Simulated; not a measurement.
**MgF2 (P4_2/mnm): Se_F, q = −1**

One charge state (−1) of a substitutional impurity in MgF2 (P4_2/mnm), run in a cell of 72 host atoms with 1 F taken out and 1 Se put in.

Main program and level: unnamed code; plane-wave PAW DFT, PBEsol; relaxation and single points of a defect supercell at fixed charge in a uniform background.

### 1. The structure

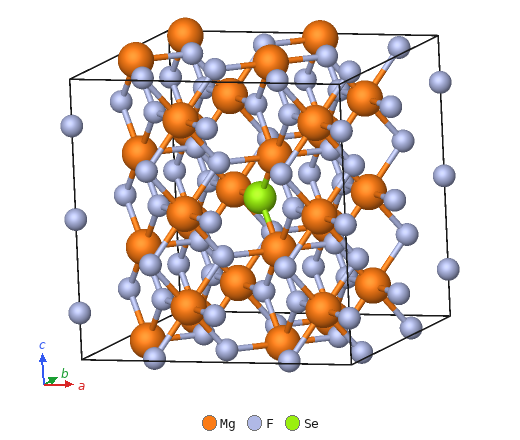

The cell as given, slightly off an axis (magnesium orange, fluorine light blue, selenium green). Bonds to atoms that aren't drawn are left out. Some periodic images of atoms are drawn too.

The cell holds 72 atoms: 24 Mg, 47 F and 1 Se. Cell: a = 9.279 Å, b = 9.279 Å, c = 9.191 Å, α = 90.0°, β = 90.0°, γ = 90.0°. It derives from MgF2 (space group P4_2/mnm). Nearest the centre at fractional (0.402, 0.598, 0.500): Se28 at 0.00 Å, Mg25 at 1.99 Å, Mg62 at 2.00 Å, Mg68 at 2.00 Å, F48 at 2.58 Å, F29 at 2.82 Å, F15 at 2.82 Å, F35 at 2.82 Å. The cell carries charge −1.

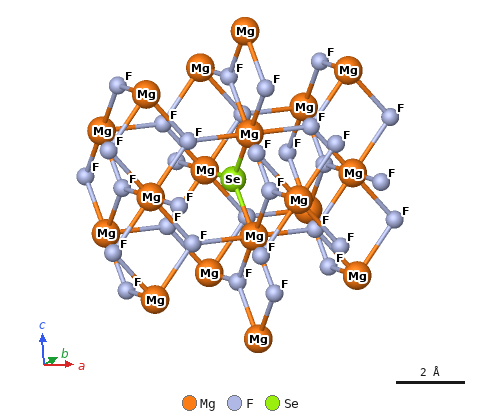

The atoms within 5 Å of the centre.

Coordinates:

```xyz
72
Lattice="9.2787 0.0000 0.0000 0.0000 9.2787 0.0000 0.0000 0.0000 9.1909" Properties=species:S:1:pos:R:3 pbc="T T T"
Mg    2.3197    2.3197    1.5318
Mg    0.0000    0.0000    0.0000
F     3.2315    3.2315    0.0000
F     3.7276    0.9118    1.5318
F     1.4079    1.4079    0.0000
F     0.9118    3.7276    1.5318
Mg    2.3197    2.3197    4.5955
Mg    0.0000    0.0000    3.0636
F     3.2315    3.2315    3.0636
F     3.7276    0.9118    4.5955
F     1.4079    1.4079    3.0636
F     0.9118    3.7276    4.5955
Mg    2.3197    2.3197    7.6591
Mg    0.0000    0.0000    6.1273
F     3.2315    3.2315    6.1273
F     3.7276    0.9118    7.6591
F     1.4079    1.4079    6.1273
F     0.9118    3.7276    7.6591
Mg    2.3197    6.9591    1.5318
Mg    0.0000    4.6394    0.0000
F     3.2315    7.8709    0.0000
F     3.7276    5.5512    1.5318
F     1.4079    6.0472    0.0000
F     0.9118    8.3669    1.5318
Mg    2.3197    6.9591    4.5955
Mg    0.0000    4.6394    3.0636
F     3.2315    7.8709    3.0636
Se    3.7276    5.5512    4.5955
F     1.4079    6.0472    3.0636
F     0.9118    8.3669    4.5955
Mg    2.3197    6.9591    7.6591
Mg    0.0000    4.6394    6.1273
F     3.2315    7.8709    6.1273
F     3.7276    5.5512    7.6591
F     1.4079    6.0472    6.1273
F     0.9118    8.3669    7.6591
Mg    6.9591    2.3197    1.5318
Mg    4.6394    0.0000    0.0000
F     7.8709    3.2315    0.0000
F     8.3669    0.9118    1.5318
F     6.0472    1.4079    0.0000
F     5.5512    3.7276    1.5318
Mg    6.9591    2.3197    4.5955
Mg    4.6394    0.0000    3.0636
F     7.8709    3.2315    3.0636
F     8.3669    0.9118    4.5955
F     6.0472    1.4079    3.0636
F     5.5512    3.7276    4.5955
Mg    6.9591    2.3197    7.6591
Mg    4.6394    0.0000    6.1273
F     7.8709    3.2315    6.1273
F     8.3669    0.9118    7.6591
F     6.0472    1.4079    6.1273
F     5.5512    3.7276    7.6591
Mg    6.9591    6.9591    1.5318
Mg    4.6394    4.6394    0.0000
F     7.8709    7.8709    0.0000
F     8.3669    5.5512    1.5318
F     6.0472    6.0472    0.0000
F     5.5512    8.3669    1.5318
Mg    6.9591    6.9591    4.5955
Mg    4.6394    4.6394    3.0636
F     7.8709    7.8709    3.0636
F     8.3669    5.5512    4.5955
F     6.0472    6.0472    3.0636
F     5.5512    8.3669    4.5955
Mg    6.9591    6.9591    7.6591
Mg    4.6394    4.6394    6.1273
F     7.8709    7.8709    6.1273
F     8.3669    5.5512    7.6591
F     6.0472    6.0472    6.1273
F     5.5512    8.3669    7.6591
```

The host's dielectric constants go in as inputs: (2.03, 2.03, 2.06) for the electrons alone, (5.73, 5.73, 4.84) with the ions, from a response run on this crystal (DFPT, PBEsol) at that run's own cell.

The cell's shortest repeat is 9.2 Å.

### 2. Relaxation, PBEsol

Random displacements of about 0.05 Å break the site symmetry at the start, so that the relaxation can reach a distorted minimum if there is one. Forces are taken at one point at (¼, ¼, ¼). The cell holds 1 electron more than the neutral one, with a uniform background that keeps it neutral on the whole.

qm1.relax/input.yaml

```yaml
crystal:
  lattice:
    - [4.63936861, 0.0, 0.0]
    - [0.0, 4.63936861, 0.0]
    - [0.0, 0.0, 3.06364118]
  atoms:
    - { symbol: Mg, position: [0.5, 0.5, 0.5] }
    - { symbol: Mg, position: [0.0, 0.0, 0.0] }
    - { symbol: F, position: [0.69653738, 0.69653738, 0.0] }
    - { symbol: F, position: [0.80346262, 0.19653738, 0.5] }
    - { symbol: F, position: [0.30346262, 0.30346262, 0.0] }
    - { symbol: F, position: [0.19653738, 0.80346262, 0.5] }
  supercell: [2, 2, 3]
  defects: [{ substitution: { at: 27, symbol: Se } }]
total_charge: -1
basis:
  ecutwfc: 420
  xc_grid: 2
hamiltonian:
  xc: pbesol
  pseudopotentials: { kind: paw, paw: { folder: soft_1 }, xc_functional: pbe }
kpoints:
  mp_grid: { grid: [1, 1, 1], shift: [0.25, 0.25, 0.25] }
scf:
  occupations: { method: fixed }
  max_iter: 60
output:
  forces: true
  charged_corrections: { epsilon: [2.03, 2.03, 2.06], static_epsilon: [5.73, 5.73, 4.84] }
relax:
  f_tol: 0.02
  max_steps: 80
  random_displacement: { amplitude: 0.05, seed: 7165 }
checkpoint:
  write: "../qm1.relax.run"
  compress: false
  write_wavefunctions: true
  write_every: 100000
```

Started as:

```bash
> dft run input.yaml --threads 4 --pin off --max-ram 15073MiB --backend cpu --events-out ev --progress --plain --runs-dir out
```

Numbers of over 12 decimals in the logs are rounded to 6 here.

The log of the run:

```text
[... repeated set-up lines and file paths are left out, and long positions are rounded to six places ...]
Engine: dft, aarch64-unknown-linux-gnu
Pseudopotentials: kind: paw
Pseudopotential: Mg, paw, valence charge 10, recommended cutoff 420 eV (normal), soft_1/Mg.paw
Pseudopotential: F, paw, valence charge 7, recommended cutoff 420 eV (normal), soft_1/F.paw
Pseudopotential: Se, paw, valence charge 16, recommended cutoff 420 eV (normal), soft_1/Se.paw
Functional definition: PBEsol
  exchange = pbesol_x
  correlation = pbesol_c
Crystal: 72 atoms, lattice volume = 791.292 Å³
Basis set: ecut = 420 eV, 15483 PW (Γ), exchange–correlation on 128×128×128 points (8 copies of the dense FFT grid, shifted against one another)
Bands: 365, of which v1, the nominal top of the filled ones, is band 293 counted from 1 (292 counted from 0)
Symmetry: 1 space group operations
k-points: 1
Non-local potential: Mg, projectors of the file, l = 0: 3, l = 1: 2, l = 2: 1
Non-local potential: F, projectors of the file, l = 0: 2, l = 1: 2, l = 2: 1
Non-local potential: Se, projectors of the file, l = 0: 2, l = 1: 2, l = 2: 3, l = 3: 1
PAW form: soft (Blöchl's): semilocal exchange-correlation on the pseudo side does not see the compensation charge
PAW frozen core: Mg, regenerated for the run's functional, and the local potential with it (the file was generated under x = pbe(κ = 0.804, μ = 0.219515), c = pbe(β = 0.066725))
PAW frozen core: F, regenerated for the run's functional, and the local potential with it (the file was generated under x = pbe(κ = 0.804, μ = 0.219515), c = pbe(β = 0.066725))
PAW frozen core: Se, regenerated for the run's functional, and the local potential with it (the file was generated under x = pbe(κ = 0.804, μ = 0.219515), c = pbe(β = 0.066725))
PAW one-centre angular grid: Mg, 110 points (default); XC on 64 Gauss nodes
PAW one-centre angular grid: F, 110 points (default); XC on 64 Gauss nodes
PAW one-centre angular grid: Se, 590 points (default); XC on 64 Gauss nodes
Initial density: superposition of atomic densities (chi_scale 0.1, normalization cell, long waves kept (reshape's long-wave potential 0.85 eV rms))
Initial wavefunctions: pseudopotential atomic-orbital guess
Functional: x = pbesol(κ = 0.804, μ = 0.123457), c = pbesol(β = 0.046)
SCF iter   1: F=—  HF=-89079.884099 eV  |F-HF|=—  |Δ(HF+E_count)|=         —  Δρ=1.25e-1  dr2=1.14e2  ethr=3.10e-3  ⟨swp⟩=6.0  Hψ=1100  notcnv=0  defer=68
preconditioner: auto → Resta (q_TF=auto, 2.595 Å⁻¹)  ε∞=3.1  [insulator: Δε(μ)=4.939 eV  Ē_g=17.941 eV  n_scr=250 (ndim 8)  ℏωp=25.9 eV  f_vac=0.004  ε∞_Penn≈3.1]
SCF iter   2: F=—  HF=-89045.713459 eV  |F-HF|=—  |Δ(HF+E_count)|=    3.42e1  Δρ=4.93e-2  dr2=2.39e1  ethr=3.10e-3  ⟨swp⟩=3.0  Hψ=692  notcnv=0  defer=68
SCF iter   3: F=—  HF=-89039.476813 eV  |F-HF|=—  |Δ(HF+E_count)|=    6.24e0  Δρ=2.01e-2  dr2=4.81e0  ethr=3.10e-3  ⟨swp⟩=2.0  Hψ=664  notcnv=0  defer=68
SCF iter   4: F=—  HF=-89038.013321 eV  |F-HF|=—  |Δ(HF+E_count)|=    1.46e0  Δρ=5.33e-3  dr2=2.60e-1  ethr=8.21e-4  ⟨swp⟩=2.0  Hψ=664  notcnv=0  defer=69
SCF iter   5: F=—  HF=-89038.004868 eV  |F-HF|=—  |Δ(HF+E_count)|=   8.45e-3  Δρ=1.87e-3  dr2=2.21e-2  ethr=4.44e-5  ⟨swp⟩=2.0  Hψ=662  notcnv=0  defer=70
SCF iter   6: F=—  HF=-89038.011159 eV  |F-HF|=—  |Δ(HF+E_count)|=   6.29e-3  Δρ=1.01e-3  dr2=5.06e-3  ethr=3.76e-6  ⟨swp⟩=2.0  Hψ=662  notcnv=0  defer=70
SCF iter   7: F=—  HF=-89038.012571 eV  |F-HF|=—  |Δ(HF+E_count)|=   1.41e-3  Δρ=2.80e-4  dr2=4.74e-4  ethr=8.64e-7  ⟨swp⟩=2.0  Hψ=568  notcnv=0  defer=70
SCF iter   8: F=—  HF=-89038.012924 eV  |F-HF|=—  |Δ(HF+E_count)|=   3.53e-4  Δρ=6.33e-5  dr2=3.24e-5  ethr=8.09e-8  ⟨swp⟩=2.0  Hψ=566  notcnv=0  defer=70
SCF iter   9: F=-89038.012938 eV  HF=-89038.012935 eV  |F-HF|=2.74e-6  |Δ(HF+E_count)|=   1.13e-5  Δρ=2.19e-5  dr2=3.60e-6  ethr=1.71e-9  ⟨swp⟩=4.0  Hψ=1224  notcnv=0
SCF 1 converged in 9 iterations: F = -89038.012938 eV  dr2 = 3.60e-6
  greatest PAW one-centre occupation: 1.001 electrons in one spin orbital (limit 2), on the Mg atom at site 24 (counted from 0), in its partial waves of l = 1
relax step   1: F+E_penalty+E_count = -89038.01293763 eV  Δ(F+E_penalty+E_count) = +0.000e0 eV  max|allowed force component| = 5.726e0 eV/Å  Δτ_max = 0.0000 Å  (9 SCF iters, dr2 threshold 1.00e-5 eV, accepted)
[... the SCF cycles and remarks between the steps are left out from here to the last step ...]
relax step   2: F+E_penalty+E_count = -89041.17909954 eV  Δ(F+E_penalty+E_count) = -3.166e0 eV  max|allowed force component| = 2.165e0 eV/Å  Δτ_max = 0.1947 Å  (6 SCF iters, dr2 threshold 1.00e-4 eV, accepted)
relax step   3: F+E_penalty+E_count = -89042.88176083 eV  Δ(F+E_penalty+E_count) = -1.703e0 eV  max|allowed force component| = 8.831e-1 eV/Å  Δτ_max = 0.2000 Å  (6 SCF iters, dr2 threshold 1.00e-4 eV, accepted)
relax step   4: F+E_penalty+E_count = -89043.09267682 eV  Δ(F+E_penalty+E_count) = -2.109e-1 eV  max|allowed force component| = 4.513e-1 eV/Å  Δτ_max = 0.2000 Å  (6 SCF iters, dr2 threshold 1.00e-4 eV, accepted)
relax step   5: F+E_penalty+E_count = -89043.19730866 eV  Δ(F+E_penalty+E_count) = -1.046e-1 eV  max|allowed force component| = 2.150e-1 eV/Å  Δτ_max = 0.2000 Å  (6 SCF iters, dr2 threshold 3.39e-5 eV, accepted)
relax step   6: F+E_penalty+E_count = -89043.27134388 eV  Δ(F+E_penalty+E_count) = -7.404e-2 eV  max|allowed force component| = 1.402e-1 eV/Å  Δτ_max = 0.1902 Å  (6 SCF iters, dr2 threshold 1.05e-5 eV, accepted)
relax step   7: F+E_penalty+E_count = -89043.30240225 eV  Δ(F+E_penalty+E_count) = -3.106e-2 eV  max|allowed force component| = 8.722e-2 eV/Å  Δτ_max = 0.1033 Å  (6 SCF iters, dr2 threshold 4.46e-6 eV, accepted)
relax step   8: F+E_penalty+E_count = -89043.30532792 eV  Δ(F+E_penalty+E_count) = -2.926e-3 eV  max|allowed force component| = 1.060e-2 eV/Å  Δτ_max = 0.0183 Å  (5 SCF iters, dr2 threshold 2.94e-6 eV, accepted)
iter 1 solved again at ethr=1.07e-10 eV; its pass at ethr=3.10e-3 eV (dr2=6.30e-7 eV) is discarded
SCF iter   1: F=—  HF=-89043.305506 eV  |F-HF|=—  |Δ(HF+E_count)|=         —  Δρ=1.03e-5  dr2=6.32e-7  ethr=1.07e-10  ⟨swp⟩=1.0  Hψ=893  notcnv=0  defer=68
SCF iter   2: F=—  HF=-89043.305328 eV  |F-HF|=—  |Δ(HF+E_count)|=   1.78e-4  Δρ=4.80e-6  dr2=2.00e-7  ethr=1.07e-10  ⟨swp⟩=2.0  Hψ=590  notcnv=0  defer=68
SCF iter   3: F=-89043.305328 eV  HF=-89043.305328 eV  |F-HF|=2.20e-9  |Δ(HF+E_count)|=   5.53e-8  Δρ=2.58e-6  dr2=5.02e-8  ethr=1.71e-11  ⟨swp⟩=4.0  Hψ=956  notcnv=0
SCF 9 converged in 3 iterations: F = -89043.305328 eV  dr2 = 5.02e-8
relax step   9: F+E_penalty+E_count = -89043.30532808 eV  Δ(F+E_penalty+E_count) = -1.565e-7 eV  max|allowed force component| = 1.055e-2 eV/Å  Δτ_max = 0.0000 Å  (3 SCF iters, accepted)
NSCF: frozen V_eff on 1 k-points
the band table was solved once a step of the walk had ended and its energy, with any forces and stress, was formed, with the checks that follow a solve (1508 applications of the Hamiltonian). They found nothing against the state; [...]
SCF converged after 3 iterations
Free energy (F): -89043.305328 eV
Harris-Foulkes:  -89043.305328 eV  (|F-HF|=2.20e-9)
Internal energy: -89043.305328 eV  (E = F + TS)
E sigma→0 (E₀):  -89043.305328 eV
Fermi energy:    5.928862 eV
--- Per-component energies (eV) ---
  E_band       = -10093.585997
  E_kinetic    = 11185.957899
  E_local      = -67729.863515  (includes V_loc(G=0)·N_el)
  E_nonlocal   = 8450.145027
  E_hartree    = 24099.481465
  E_xc         = -4330.088169
  E_vxc        = -5574.640995  (∫ρ·V_xc dr)
  E_paw        = -18361.659744  (= ΣΔE_a)
  E_vpaw       = -4624.173451  (= ΣTr[D̂ρ^β])
  E_aug_tail   = 0.028778  (compensation charges beyond the density's cutoff)
  E_ewald      = -42361.723022
  E_core_change = 4.415953  (= ΣΔE_core)
  E_smearing   = -0.000000  (= −TS)
  E_closure    = -0.000000  (closes the sum)
  E_deformation_potential = -13.125170  (in the stress; not in F)
  Σ components = -89043.305328   (vs F -89043.305328, Δ=0.00e0)
--- Forces (eV/Å), atoms counted from 1 ---
  atom   1  Mg    -0.00889370    -0.01042073     0.00262116
  atom   2  Mg     0.00566927     0.00336720     0.00069417
  [... 12 atoms left out ...]
  atom  15  F      0.01020169     0.00352545     0.00474448
  [... 9 atoms left out ...]
  atom  25  Mg     0.00241391     0.00566834    -0.00069201
  [... 2 atoms left out ...]
  atom  28  Se     0.00727201     0.00254318    -0.00142984
  atom  29  F     -0.00664005    -0.00483442     0.00097823
  [... 3 atoms left out ...]
  atom  33  F      0.00082927    -0.00551048     0.00336918
  [... 1 atom left out ...]
  atom  35  F     -0.00730375    -0.00408791    -0.00005433
  [... 12 atoms left out ...]
  atom  48  F      0.00385982    -0.00143872     0.00042183
  [... 13 atoms left out ...]
  atom  62  Mg    -0.00698985     0.00084886     0.00056231
  [... 5 atoms left out ...]
  atom  68  Mg    -0.00651166     0.00113855    -0.00166347
  [... 2 atoms left out ...]
  atom  71  F      0.00235807    -0.00159317     0.00044571
  [... 1 atom left out ...]
  max |Σ_I F_I| component: 1.18e-4 eV/Å
--- Charged-cell corrections in eV (Makov–Payne, q = -1.000 e, ε = [5.730, 5.730, 4.840]) ---
  F (periodic)     = -89043.305328  (uncorrected; the corrections below are reported, never added to it)
  E_corr1          = +0.406973  (monopole, q²α_M/2ε̄L, of the cell on which ε is isotropic)
  F Makov-Payne    = -89042.898355  (F + E_corr1; no measured alignment; for a localised charge, not one spread in a band: unchecked)
  no potential alignment in this run, which stands beside a crystal: run the host's input off dft write-host-input, and read the two finished runs by dft place-levels (neither reads a slab, a wire or a sheet, whose cell leaves a vacuum)
--- Band table (eV) ---
  k-point 0: bands = ["-68.1472", "-68.1408", "-68.1397", "-68.1248", [... 357 left out ...] "17.9999", "18.0592", "18.1408", "18.1638"]
--- Relaxed structure (9 steps of the walk, 9 accepted, 0 SCFs on fresh bases) ---
  F+E_penalty+E_count = -89043.30532808 eV   max|allowed force component| = 1.055e-2 eV/Å
  atoms:
    - { symbol: Mg, position: [0.253081, 0.245229, 0.164808] }
    - { symbol: Mg, position: [0.000682, 0.001761, 0.000443] }
    [... 12 atoms left out ...]
    - { symbol: F, position: [0.383540, 0.310198, 0.687511] }
    [... 9 atoms left out ...]
    - { symbol: Mg, position: [0.229016, 0.778437, 0.500430] }
    [... 2 atoms left out ...]
    - { symbol: Se, position: [0.331331, 0.548426, 0.500494] }
    - { symbol: F, position: [0.114416, 0.684122, 0.320912] }
    [... 3 atoms left out ...]
    - { symbol: F, position: [0.341367, 0.857345, 0.669052] }
    [... 1 atom left out ...]
    - { symbol: F, position: [0.114390, 0.684154, 0.679965] }
    [... 12 atoms left out ...]
    - { symbol: F, position: [0.618859, 0.403901, 0.500443] }
    [... 13 atoms left out ...]
    - { symbol: Mg, position: [0.513869, 0.487548, 0.325123] }
    [... 5 atoms left out ...]
    - { symbol: Mg, position: [0.513895, 0.487487, 0.675804] }
    [... 2 atoms left out ...]
    - { symbol: F, position: [0.654552, 0.651678, 0.669260] }
    [... 1 atom left out ...]
```

Run time: 2 min. Hardware: 4 threads of Arm Neoverse V1, shared host; peak memory 1.9 GiB.

Relaxation path:

| step | energy less that of the first step (eV) | largest force component (eV/Å) |
| --- | --- | --- |
| 1 | 0.0000 | 5.7258 |
| 2 | -3.1662 | 2.1648 |
| 3 | -4.8688 | 0.8831 |
| 4 | -5.0797 | 0.4513 |
| 5 | -5.1844 | 0.2150 |
| 6 | -5.2584 | 0.1402 |
| 7 | -5.2895 | 0.0872 |
| 8 | -5.2924 | 0.0106 |
| 9 | -5.2924 | 0.0106 |

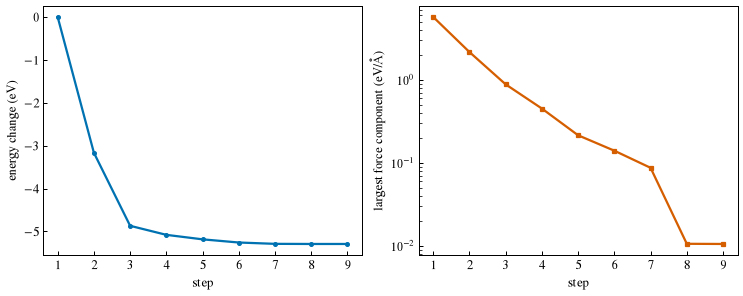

Energy and largest force along the relaxation.

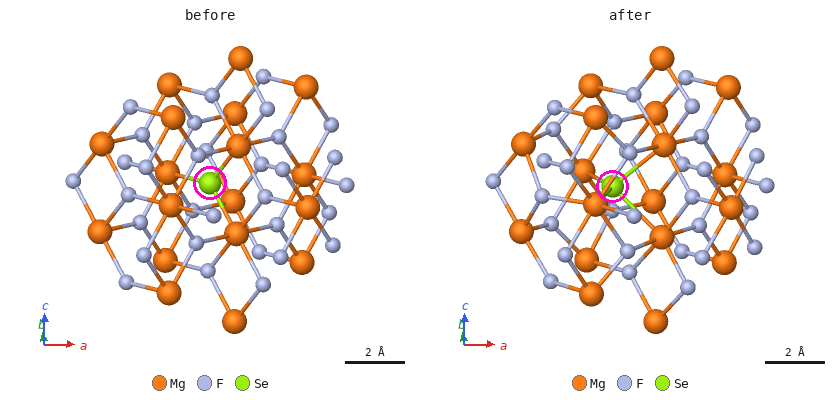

Before and after: the atoms that start within 5 Å of the centre. Se28, which moves most, is ringed if it is among them.

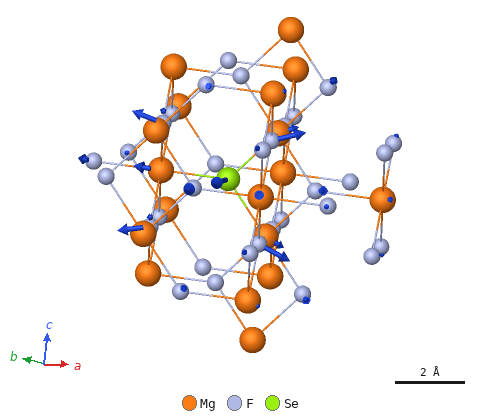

Displacements in the relaxation from the typed sites near the centre, exaggerated, the mean shift taken out; the longest in the cell stands for 0.80 Å.

The atoms that moved most (Å, from the sites as typed, ahead of the random displacement, the mean shift of all atoms taken out):

| atom | dx | dy | dz | length |
| --- | --- | --- | --- | --- |
| Se28 | -0.648 | -0.462 | 0.000 | 0.796 |
| F15 | 0.332 | -0.353 | 0.187 | 0.520 |
| F9 | 0.332 | -0.353 | -0.187 | 0.519 |
| F35 | -0.342 | 0.301 | 0.118 | 0.470 |
| F29 | -0.341 | 0.301 | -0.118 | 0.470 |
| Mg25 | -0.190 | 0.264 | 0.000 | 0.325 |
| F12 | -0.263 | -0.177 | 0.000 | 0.317 |
| F30 | -0.061 | 0.206 | 0.000 | 0.215 |

The largest force component ends at 0.0106 eV/Å, within the tolerance of 0.02 eV/Å. The energy fell by 5.29 eV, counted from the randomly displaced start.

Neighbours of Se28 at the end:

| atom | distance (Å) |
| --- | --- |
| Mg25 | 2.336 |
| Mg68 | 2.405 |
| Mg62 | 2.405 |
| Mg7 | 2.690 |
| F15 | 2.842 |
| F9 | 2.842 |
| F12 | 2.876 |
| F35 | 2.891 |
| F29 | 2.891 |

(Continued in part 2 of 2.)

[Logs are printed without paths, hosts, clocks, repeated set-up lines and the standing remarks that a program may print on its own settings, such as how far it seeks lower states.]

[Hosts, paths, dates, database ids (printed as entryN), source tags and the programs' standing remarks are cut or masked in the printed files.]

[A defect's name tells the site on which it was built; relaxed atoms can leave that site.]

[For some hosts the program warned that the k-mesh of the response run may be too coarse for force constants and the static dielectric constant; such warnings are not shown here.]
